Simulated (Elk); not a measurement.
**Optical conductivity and Kerr rotation of MnAu**

Wanted: σ_xx, σ_xy and the Kerr angle of MnAu with spin–orbit coupling.

Main program and level: Elk 11.2.3 (patched build); PBE; all-electron APW+lo, Dirac cores, scalar-relativistic bands with second-variational spin-orbit coupling.

## Step 1: Starting point

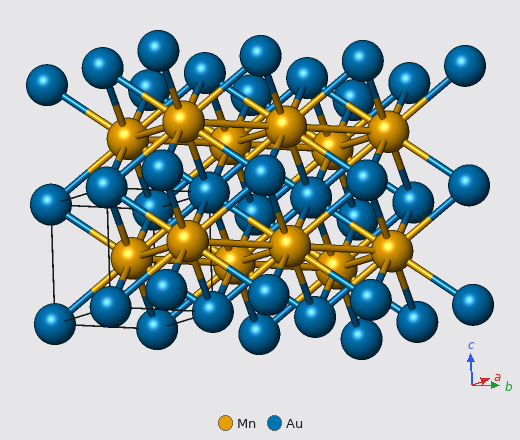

The starting structure, seen from a free direction (manganese orange, gold blue). 2×3×2 cells are drawn. Some periodic images of atoms are drawn too.

The cell comes from a database of computed structures and need not be the stable phase.

## Step 2: Self-consistent run

In a ferromagnet the Kerr effect comes from exchange splitting and spin–orbit coupling together. The parallel order is imposed here; no other order was tried.

In this input [001] lies along z, the axis of the moments and of the light.

The last three numbers of an atom's line are a seed field in its sphere. It points against the wanted moment and shrinks by the factor reducebf each loop.

Contents of elk.in:

```
tasks
  0
  15
  33
  73

xctype
  20

rgkmax
  7.0

nempty
  14

swidth
  0.002

reducebf
  0.5

epsengy
  1e-05

maxscl
  100

lmaxi
  3

spinpol
  .true.

spinorb
  .true.

cmagz
  .true.

sppath
  './'

avec
  6.02581693675 0.00000000000 0.00000000000
  0.00000000000 6.02581693675 0.00000000000
  0.00000000000 0.00000000000 6.25473458003

atoms
  2
  'Mn.in'
  1
  0.5000000000 0.5000000000 0.5000000000   0.000000 0.000000 -0.105000
  'Au.in'
  1
  0.0000000000 0.0000000000 0.0000000000   0.000000 0.000000 0.000000

ngridk
  10 10 10

plot3d
  0 0 0
  1 0 0
  0 1 0
  0 0 1
  16 16 17
```

The run is started by

```
$ OMP_NUM_THREADS=4 elk
```

Numbers of over 12 decimals in the logs are rounded to 6 here.

Output:

```text
Warning(chksvso): spin-orbit splittings by the second variation are low [figures from our tests cut]: local-orbitals by j (lorbdm 7 and 8, zora) mend levels alone

--- INFO.OUT ---
┌─────────────────────────┐
│ Elk code version 11.2.3 │
└─────────────────────────┘

All units are atomic (Hartree, Bohr, etc.)

┌─────────────────────────────────────────────────┐
│ Ground-state run starting from atomic densities │
└─────────────────────────────────────────────────┘

Lattice vectors :
   6.025816937       0.000000000       0.000000000
   0.000000000       6.025816937       0.000000000
   0.000000000       0.000000000       6.254734580

Species : 1 (Mn)
 parameters loaded from : Mn.in
 name : manganese
 nuclear charge    :   -25.00000000
 electronic charge :    25.00000000
 atomic mass :    100145.9370
 muffin-tin radius :    2.400000000
 number of radial points in muffin-tin :    993
 inner part over the whole radius :   0.9953723401E-02
 number on inner part of muffin-tin    :    700
 approximate nuclear radius :   0.7074591925E-04
 number of mesh points to nuclear radius :    330
 atomic positions (lattice), magnetic fields (Cartesian) :
  1 :   0.00000000  0.00000000  0.00000000    0.00000000  0.00000000 -0.10500000

Species : 2 (Au)
 parameters loaded from : Au.in
 name : gold
 nuclear charge    :   -79.00000000
 electronic charge :    79.00000000
 atomic mass :    359048.0562
 muffin-tin radius :    2.800000000
 number of radial points in muffin-tin :   1393
 inner part over the whole radius :   0.9928931119E-02
 number on inner part of muffin-tin    :   1000
 approximate nuclear radius :   0.1033733540E-03
 number of mesh points to nuclear radius :    523
 atomic positions (lattice), magnetic fields (Cartesian) :
  1 :   0.50000000  0.50000000  0.50000000    0.00000000  0.00000000  0.00000000

Total number of atoms per unit cell :    2
Total muffin-tin volume :    149.8581584
 ratio of muffin-tin to unit cell volume :   0.6598415183

Spin treatment :
 spin-polarised
 spin-orbit coupling
 global magnetic field (Cartesian) :    0.000000000       0.000000000       0.000000000
 collinear magnetisation in z-direction

Number of Bravais lattice symmetries :   16
Number of crystal symmetries         :    8
Crystal has inversion symmetry
Real symmetric eigensolver will be used

k-point grid :     10    10    10
k-point offset :    0.000000000       0.000000000       0.000000000
k-point set is reduced with full crystal symmetry group
Total number of k-points :      162

Muffin-tin radius times maximum |G+k| :    7.000000000
 using average radius
Maximum |G+k| for APW functions       :    2.692307692
Maximum (1/2)|G+k|²                   :    3.624260355
Maximum |G| for potential and density :    12.00000000
Constant for pseudocharge density :    8
 order of it for each species :   15  15
 order of it for pair densities of each species (exact exchange by exxq0 0: 15) :    8  11
Radial integration step length :    1

G-vector grid sizes :     24    24    24
Number of G-vectors :     6651

Maximum angular momentum used for
 APW functions            :    8
 outer part of muffin-tin :    6
 inner part of muffin-tin :    3

Number of empty states         :     28
Total number of valence states :    104
Total number of core states    :     58

Third-order local-orbitals added for an l without core states : T
Total number of local-orbitals :     61

Exchange-correlation functional :     20     0     0
 Perdew-Burke-Ernzerhof, Phys. Rev. Lett. 77, 3865 (1996)
 gradient requirement :    1
 generalised gradient approximation (GGA)

Smearing type :    3
 Fermi-Dirac
Smearing width :   0.2000000000E-02
Effective electronic temperature (K) :    631.5500496

Mixing type :    3
 Broyden mixing, J. Phys. A: Math. Gen. 17, L317 (1984)

Kohn-Sham potential initialised from atomic data

┌──────────────────────────────┐
│ Self-consistent loop started │
└──────────────────────────────┘

┌─────────────────┐
│ Loop number : 1 │
└─────────────────┘

Energies :
 Fermi                       :     0.112632
 sum of occupied eigenvalues :     -12401.173150058
 electron kinetic            :      23049.744939009
 core electron kinetic       :      22058.110776138
 Coulomb                     :     -42838.380702648
 Coulomb potential           :     -34938.841208408
 nuclear-nuclear             :     -1855.7348692443
 electron-nuclear            :     -47072.127667031
 Hartree                     :      6089.4818336274
 Madelung                    :     -25368.960098444
 xc potential                :     -511.94208064669
 xc effective B-field        :    -0.154240
 external B-field            :      0.000000
 exchange                    :     -411.38733199645
 correlation                 :     -5.987807
 electron entropic           :    -0.14376703553981E-02
 total energy                :     -20206.012340157
 (external B-field energy excluded from total)

Density of states at Fermi energy :    111.6758276
 (states/Hartree/unit cell)

Estimated indirect band gap :   0.8865538180E-04
 from k-point 89 to k-point 88
Estimated direct band gap   :   0.9570653696E-03
 at k-point 150

Charges :
 core                        :    58.00000000
 valence                     :    46.00000000
 interstitial                :    2.222646283
 muffin-tins (core leakage)
  species : 1 (Mn)
   atom 1                    :    24.69169979     ( -0.2246773079E-06)
  species : 2 (Au)
   atom 1                    :    77.08565393     (  0.1108954131E-03)
 total in muffin-tins        :    101.7773537
 total calculated charge     :    103.9997443
 total charge                :    104.0000000
 error                       :   0.2557254449E-03

Moments :
 interstitial                :   0.2885878720E-01
 muffin-tins
  species : 1 (Mn)
   atom 1                    :    2.865406241
  species : 2 (Au)
   atom 1                    :   0.3401688265
 total in muffin-tins        :    3.205575067
 total moment                :    3.234433854

[... earlier loops left out ...]

┌──────────────────┐
│ Loop number : 20 │
└──────────────────┘

Energies :
 Fermi                       :     0.272473
 sum of occupied eigenvalues :     -12394.963335321
 electron kinetic            :      23060.819522177
 core electron kinetic       :      22058.364020628
 Coulomb                     :     -42849.554974133
 Coulomb potential           :     -34909.503241985
 nuclear-nuclear             :     -1855.7348692443
 electron-nuclear            :     -47124.363694077
 Hartree                     :      6130.5435891884
 Madelung                    :     -25394.803353141
 xc potential                :     -545.98169399256
 xc effective B-field        :    -0.297921
 external B-field            :      0.000000
 exchange                    :     -411.87545330150
 correlation                 :     -5.983739
 electron entropic           :    -0.40562580129870E-03
 total energy                :     -20206.595049453
 (external B-field energy excluded from total)

Density of states at Fermi energy :    30.28718017
 (states/Hartree/unit cell)

Estimated indirect band gap :   0.1078828889E-02
 from k-point 136 to k-point 146
Estimated direct band gap   :   0.5089330217E-02
 at k-point 113

Charges :
 core                        :    58.00000000
 valence                     :    46.00000000
 interstitial                :    2.010660298
 muffin-tins (core leakage)
  species : 1 (Mn)
   atom 1                    :    23.58509173     ( -0.2246774056E-06)
  species : 2 (Au)
   atom 1                    :    78.40424797     (  0.9734484203E-04)
 total in muffin-tins        :    101.9893397
 total calculated charge     :    103.9998615
 total charge                :    104.0000000
 error                       :   0.1384647694E-03

Moments :
 interstitial                :   0.1355515065
 muffin-tins
  species : 1 (Mn)
   atom 1                    :    3.976824172
  species : 2 (Au)
   atom 1                    :   0.7602053442E-01
 total in muffin-tins        :    4.052844706
 total moment                :    4.188396213

┌──────────────────────────────┐
│ Self-consistent loop stopped │
└──────────────────────────────┘

Wrote STATE.OUT
```

Wall time 6.4 min (4 threads of Arm Neoverse V2, shared host); peak memory 0.5 GiB; 24 min of CPU time.

Spin moment in the muffin-tin sphere by atom:

```csv
atom,spin moment in the muffin-tin sphere (μB)
Mn1,3.98
Au2,0.08
```

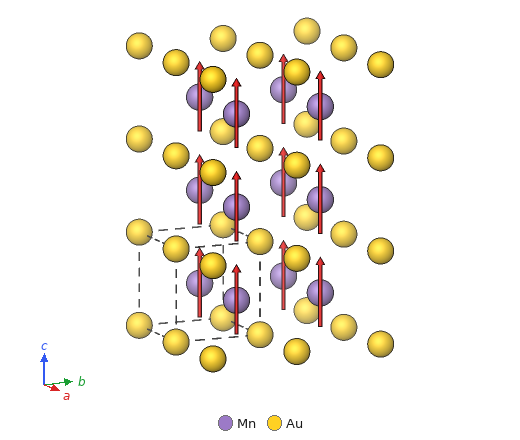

Spin moment in the muffin-tin sphere as arrows, the longest 3.98 μB. Up and down stand for the sign. Arrows give size and sign along the axis of quantisation, drawn up and down the page. 2×2×3 cells are drawn. Some periodic images of atoms are drawn too.

Read from the output:

| Quantity | Value |
| --- | --- |
| density of states at the Fermi level | 1.113 states/eV/cell |
| moment between the spheres | 0.1356 μB |
| magnetization | 4.188 μB |
| final state | ferromagnetic |

After 20 cycles the largest moment stands at 3.98 μB.

Orbital moment <L> in the sphere by atom:

```
atom  x (μB)  y (μB)   z (μB)    size
 Mn1  0.0000  0.0000  -0.0093  0.0093
 Au2  0.0000  0.0000   0.0350  0.0350
```

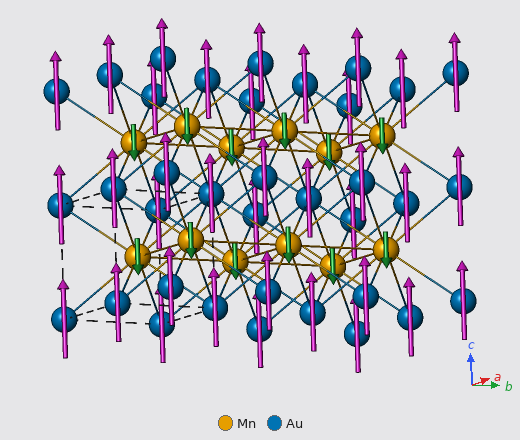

Orbital moment <L> in the sphere as arrows, the longest 0.035 μB. Each arrow also spans its atom, so small moments look longer than they are. The two directions have two colours. 2×3×2 cells are drawn. Some periodic images of atoms are drawn too.

## Step 3: States and momentum matrix elements on a finer mesh

Optical spectra need more k points than the density, so the states are solved once on a finer mesh in the saved potential.

elk.in, as its differences from that of step 2:

```diff
@@ -1,6 +1,4 @@
 tasks
-  0
-  15
-  33
-  73
+  1
+  120
 
@@ -25,3 +23,3 @@
 maxscl
-  100
+  1
 
@@ -51,3 +49,3 @@
   1
-  0.5000000000 0.5000000000 0.5000000000   0.000000 0.000000 -0.105000
+  0.5000000000 0.5000000000 0.5000000000   0.000000 0.000000 -0.000105
   'Au.in'
@@ -57,9 +55,2 @@
 ngridk
-  10 10 10
-
-plot3d
-  0 0 0
-  1 0 0
-  0 1 0
-  0 0 1
-  16 16 17
+  16 16 16
```

The run is started by

```
$ OMP_NUM_THREADS=4 elk
```

Output:

```text
Warning(chksvso): spin-orbit splittings by the second variation are low [figures from our tests cut]: local-orbitals by j (lorbdm 7 and 8, zora) mend levels alone

--- INFO.OUT ---
┌─────────────────────────┐
│ Elk code version 11.2.3 │
└─────────────────────────┘

All units are atomic (Hartree, Bohr, etc.)

┌──────────────────────────────────────────┐
│ Ground-state run resuming from STATE.OUT │
└──────────────────────────────────────────┘

Lattice vectors :
   6.025816937       0.000000000       0.000000000
   0.000000000       6.025816937       0.000000000
   0.000000000       0.000000000       6.254734580

Species : 1 (Mn)
 muffin-tin radius :    2.400000000
 atomic positions (lattice), magnetic fields (Cartesian) :
  1 :   0.00000000  0.00000000  0.00000000    0.00000000  0.00000000  0.00000000

Species : 2 (Au)
 muffin-tin radius :    2.800000000
 atomic positions (lattice), magnetic fields (Cartesian) :
  1 :   0.50000000  0.50000000  0.50000000    0.00000000  0.00000000  0.00000000

Total number of atoms per unit cell :    2
Total muffin-tin volume :    149.8581584
 ratio of muffin-tin to unit cell volume :   0.6598415183

Spin treatment :
 spin-polarised
 spin-orbit coupling
 global magnetic field (Cartesian) :    0.000000000       0.000000000       0.000000000
 collinear magnetisation in z-direction

Number of Bravais lattice symmetries :   16
Number of crystal symmetries         :    8
Crystal has inversion symmetry
Real symmetric eigensolver will be used

k-point grid :     16    16    16
k-point offset :    0.000000000       0.000000000       0.000000000
k-point set is reduced with full crystal symmetry group
Total number of k-points :      594

Muffin-tin radius times maximum |G+k| :    7.000000000
[...]
└─────────────────┘

Reached self-consistent loops maximum

Energies :
 Fermi                       :     0.272326
 sum of occupied eigenvalues :     -12394.963367215
 electron kinetic            :      23060.805238279
 core electron kinetic       :      22058.364239820
 Coulomb                     :     -42849.542195851
 Coulomb potential           :     -34909.528673977
 nuclear-nuclear             :     -1855.7348692443
 electron-nuclear            :     -47124.319610501
 Hartree                     :      6130.5122838945
 Madelung                    :     -25394.777858862
 xc potential                :     -545.94262920901
 xc effective B-field        :    -0.296674
 external B-field            :      0.000000
 exchange                    :     -411.87350794284
 correlation                 :     -5.983819
 electron entropic           :    -0.39599003137321E-03
 total energy                :     -20206.594680471
 (external B-field energy excluded from total)

Density of states at Fermi energy :    29.19616773
 (states/Hartree/unit cell)

Estimated indirect band gap :   0.1330200897E-03
 from k-point 571 to k-point 582
Estimated direct band gap   :   0.4165849553E-02
 at k-point 130

Charges :
 core                        :    58.00000000
 valence                     :    46.00000000
 interstitial                :    2.011374832
 muffin-tins (core leakage)
  species : 1 (Mn)
   atom 1                    :    23.58514728     ( -0.2246774571E-06)
  species : 2 (Au)
   atom 1                    :    78.40347789     (  0.9734484562E-04)
 total in muffin-tins        :    101.9886252
 total calculated charge     :    103.9998801
 total charge                :    104.0000000
 error                       :   0.1198898800E-03

Moments :
 interstitial                :   0.1354055397
 muffin-tins
  species : 1 (Mn)
   atom 1                    :    3.968323997
  species : 2 (Au)
   atom 1                    :   0.7186073774E-01
 total in muffin-tins        :    4.040184735
 total moment                :    4.175590274

┌──────────────────────────────┐
│ Self-consistent loop stopped │
└──────────────────────────────┘
```

The job ended after 2 min (4 threads; peak memory 0.66 GiB; 7.8 min of CPU time).

Read from the output:

- magnetization: 4.176 μB
- largest moment: 3.968 μB

## Step 4: Optics with a broadening of 0.11 eV

The broadening stands for the lifetime of the excited states; it lowers and widens the peaks.

elk.in, as its differences from that of step 3:

```diff
@@ -1,4 +1,4 @@
 tasks
-  1
-  120
+  121
+  122
 
@@ -14,3 +14,3 @@
 swidth
-  0.002
+  0.004
 
@@ -23,3 +23,3 @@
 maxscl
-  1
+  100
 
@@ -35,2 +35,5 @@
 cmagz
+  .true.
+
+intraband
   .true.
@@ -56 +59,10 @@
   16 16 16
+
+wplot
+  240 100 0
+  0.00000 0.30000
+
+optcomp
+  1 1
+  1 2
+  3 3
```

The run is started by

```
$ OMP_NUM_THREADS=4 elk
```

Output:

```text
┌─────────────────────────────────┐
│ Elk code version 11.2.3 started │
└─────────────────────────────────┘

Info(readinput): the functional depends on the density's gradient
 muffin-tin radial points multiplied by    2.00000
 (not where nrmtscf is given)

┌────────────────────┐
│ Current task : 121 │
└────────────────────┘

Info(findsymcrys): atomic basis shift (lattice) :
  0.5000000000      0.5000000000      0.5000000000
See GEOMETRY.OUT for new atomic positions

Info(dielectric):
 dielectric tensor written to EPSILON_ij.OUT
 optical conductivity written to SIGMA_ij.OUT
 plasma frequency written to PLASMA_ij.OUT
 for components
  i = 1, j = 1
  i = 1, j = 2
  i = 3, j = 3

┌────────────────────┐
│ Current task : 122 │
└────────────────────┘

Warning(chksvso): spin-orbit splittings by the second variation are low [figures from our tests cut]: local-orbitals by j (lorbdm 7 and 8, zora) mend levels alone

Info(dielectric):
 dielectric tensor written to EPSILON_ij.OUT
 optical conductivity written to SIGMA_ij.OUT
 plasma frequency written to PLASMA_ij.OUT
 for components
  i = 1, j = 1
  i = 1, j = 2

Info(moke):
 complex Kerr angle in degrees written to KERR.OUT

┌──────────────────┐
│ Elk code stopped │
└──────────────────┘
```

Elapsed: 96 s, on 4 threads; peak memory 0.05 GiB.

Intraband term included. Table of polar Kerr angle by photon energy; values in degrees:

| photon energy (eV) | rotation | ellipticity |
| --- | --- | --- |
| 0 | 0 | 0 |
| 1 | 0.140 | -0.0637 |
| 2 | -0.0254 | -0.235 |
| 3 | 0.123 | 0.228 |
| 4 | 0.00566 | 1.59 |
| 5 | -1.90 | -0.141 |
| 6 | 0.745 | -1.93 |
| 7 | 0.696 | 0.462 |
| 8 | 0.122 | -0.0494 |

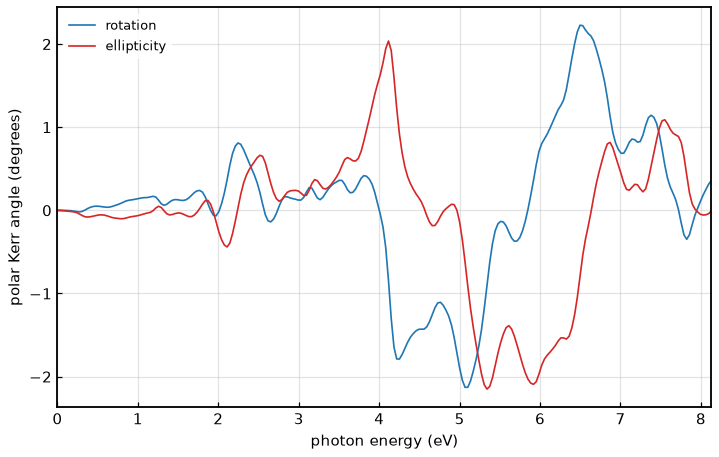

Polar Kerr angle, plotted against photon energy.

Intraband term included. The optical conductivity by photon energy:

| photon energy (eV) | Re sigma xx (S/cm) | Im sigma xx (S/cm) | Re sigma xy (S/cm) | Im sigma xy (S/cm) | Re sigma zz (S/cm) | Im sigma zz (S/cm) |
| --- | --- | --- | --- | --- | --- | --- |
| 0 | 57813 | 0 | -315 | 0 | 54399 | 0 |
| 1 | 2009 | 6708 | 87.3 | -103 | 1916 | 5863 |
| 2 | 2294 | 1566 | -36.0 | 1.43 | 2274 | 1198 |
| 3 | 3268 | 47.2 | 10.4 | -40.9 | 3197 | 7.49 |
| 4 | 4003 | -409 | 165 | -261 | 3766 | -603 |
| 5 | 6728 | 1510 | 302 | 661 | 7993 | 886 |
| 6 | 4317 | 2566 | -414 | -134 | 4363 | 2763 |
| 7 | 4071 | 2545 | 78.5 | -129 | 4224 | 2560 |
| 8 | 3373 | 2228 | -6.93 | -15.4 | 3335 | 2377 |

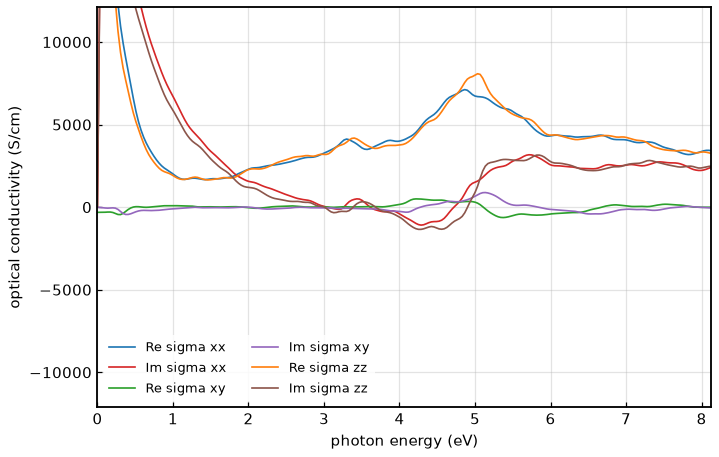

Optical conductivity, plotted against photon energy. Below 1 eV the curve runs off the scale.

(Continued in part 2 of 2.)

[Logs and program files are shortened in this print: banners, set-up blocks, solver, clock and traceback lines can be left out without a mark of their own.]

[Logs are printed without paths, hosts, clocks, repeated set-up lines and the standing remarks that a program may print on its own settings, such as how far it seeks lower states.]

[Hosts, paths, dates, database ids (printed as entryN), source tags and the programs' standing remarks are cut or masked in the printed files.]

[Where a cell is said to come from a database of computed structures, the database is the Materials Project.]
